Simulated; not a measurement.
# CH7InO4: single-point calculation

System: CH7InO4, SMILES C[OH+][In-]([OH])([OH])[OH].
Method: RKS r2SCANh-d3bjatm/def2-TZVP.

The geometry comes from this level: PBE0-D4/def2-TZVP. Figures and captions count atoms from 1; the log counts them from 0 in places.

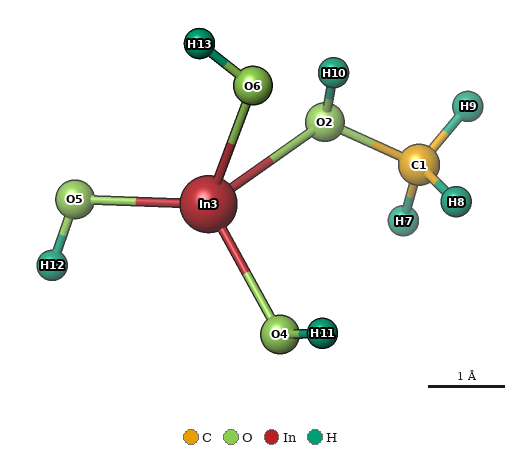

*The input geometry (ball-and-stick view, seen at a tilt; atoms are numbered from 1 in the order of the input). Sticks mark near contacts.*

Bond lengths as drawn: C–H 1.09 Å, C–O 1.43 Å, H–O 0.96 to 0.97 Å and In–O 1.98 to 2.30 Å.

Input:
```yaml
crystal:
  periodic: [false, false, false]
  atoms:
    - {symbol: C, position_ang: [1.761233, -0.520692, 0.915009]}
    - {symbol: O, position_ang: [0.715923, 0.443369, 0.820223]}
    - {symbol: In, position_ang: [-0.956043, 0.361585, -0.759369]}
    - {symbol: O, position_ang: [-0.389687, -1.266294, -1.755144]}
    - {symbol: O, position_ang: [-1.086064, 2.114243, -1.670143]}
    - {symbol: O, position_ang: [-1.909681, 0.106054, 1.000313]}
    - {symbol: H, position_ang: [2.451019, -0.327140, 0.096098]}
    - {symbol: H, position_ang: [1.376853, -1.538408, 0.818774]}
    - {symbol: H, position_ang: [2.288121, -0.406459, 1.864332]}
    - {symbol: H, position_ang: [0.044232, 0.302699, 1.512095]}
    - {symbol: H, position_ang: [-0.778692, -2.062504, -1.386265]}
    - {symbol: H, position_ang: [-0.861607, 2.046734, -2.601208]}
    - {symbol: H, position_ang: [-2.635207, 0.712214, 1.160085]}
basis:
  gaussian: {orbitals: def2-TZVP}
hamiltonian: {xc: {name: r2SCANh}, dispersion: d3bjatm, pseudopotentials: {relativity: none}}
output: {forces: true}
```

Machine: 4 threads of Arm Neoverse V1, 23 GiB of memory available, shared host.

Launch command:
```bash
dft run in.yaml --threads 4 --pin off --events-out ev --progress --plain --max-ram 11315MiB
```

What the program printed:
```
Functional definition: r2SCANh
  name "r2SCANh"
  cite "Bursch, Neugebauer, Ehlert & Grimme, J. Chem. Phys. 156, 134105 (2022) doi:10.1063/5.0086040"
  cite "Furness, Kaplan, Ning, Perdew & Sun, J. Phys. Chem. Lett. 11, 8208 (2020) doi:10.1021/acs.jpclett.0c02405"
  cite "Furness, Kaplan, Ning, Perdew & Sun, J. Phys. Chem. Lett. 11, 9248 (2020) doi:10.1021/acs.jpclett.0c03077"
  parent r2scan
  parameter a = 0.1
  parameter k0 = 0.174
  parameter k1 = 0.065
  parameter a1 = 4.9479
  exchange = (1 - a)*r2scan_x(k0 = k0, k1 = k1, a1 = a1) + a*exact_x
  correlation = r2scan_c
1480 factors; their error is unknown
mean field evaluation 1: about -14494.2510 eV, gradient 1.1e2 eV
mean field evaluation 2: about -14435.3435 eV, gradient 2.0e2 eV
mean field evaluation 4: about -14514.7670 eV, gradient 1.4e1 eV
mean field evaluation 8: about -14515.1055 eV, gradient 1.3e-1 eV
mean field evaluation 16: about -14515.1125 eV, gradient 7.4e-3 eV
mean field -14515.11248366 eV, -533.4205450780 hartree, gradient 8.5e-5 eV, S^2 0.000000; 0 other end points of the search recorded, 0 dependent functions left out
the calculation of the forces begins
reference -14515.11250707 eV, -533.4205459381 hartree; 33, 33 occupied and 214, 214 virtual orbitals, 1480 factors
Total energy: -14515.18622304 eV, -533.4232549501 hartree
Atom 0 at     1.761233    -0.520692     0.915009 Å, force     0.191997    -0.169653     0.009618 eV/Å
Atom 1 at     0.715923     0.443369     0.820223 Å, force    -0.156570     0.128771    -0.055511 eV/Å
Atom 2 at    -0.956043     0.361585    -0.759369 Å, force     0.025869    -0.006162     0.037709 eV/Å
Atom 3 at    -0.389687    -1.266294    -1.755144 Å, force     0.019404     0.011971    -0.007680 eV/Å
Atom 4 at    -1.086064     2.114243    -1.670143 Å, force    -0.000551     0.009912     0.017160 eV/Å
Atom 5 at    -1.909681     0.106054     1.000313 Å, force     0.016426     0.001736    -0.002571 eV/Å
Atom 6 at     2.451019    -0.327140     0.096098 Å, force    -0.053298    -0.001815     0.044650 eV/Å
Atom 7 at     1.376853    -1.538408     0.818774 Å, force     0.005087     0.051538     0.004236 eV/Å
Atom 8 at     2.288121    -0.406459     1.864332 Å, force    -0.035056     0.000135    -0.049090 eV/Å
Atom 9 at     0.044232     0.302699     1.512095 Å, force     0.008343    -0.011965     0.001354 eV/Å
Atom 10 at    -0.778692    -2.062504    -1.386265 Å, force    -0.008120    -0.008002     0.012732 eV/Å
Atom 11 at    -0.861607     2.046734    -2.601208 Å, force     0.003071    -0.009322    -0.008745 eV/Å
Atom 12 at    -2.635207     0.712214     1.160085 Å, force    -0.016602     0.002856    -0.003863 eV/Å
Dipole moment:     0.249410    -0.268575     0.360275 e Å
```

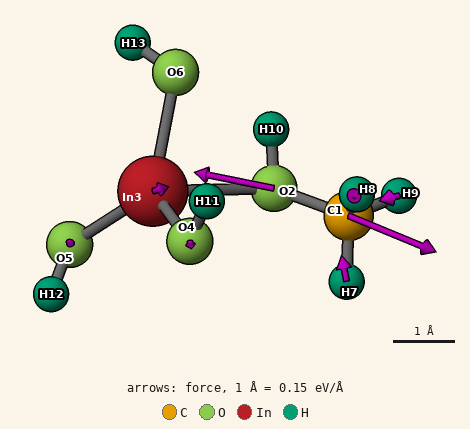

*Forces on the atoms as pink arrows (ball-and-stick view, seen at a tilt; atoms are numbered from 1 in the order of the input); the smallest are left out.*

The largest act on C1 (0.26 eV/Å); O2 (0.21 eV/Å). The geometry is not a stationary point of this energy.

Results in brief:

| quantity | value |
| --- | --- |
| outcome | converged |
| total energy | −14515.1862 eV |
| mean-field energy | −14515.1125 eV |
| dispersion energy | −0.0737 eV |
| SCF solution under orbital rotations | stable |
| largest force (length of the vector) | 0.256 eV/Å |
| dipole moment | 2.47 D |
| wall time | 8 s (CPU time 29 s) |
| peak memory | 0.77 GiB |
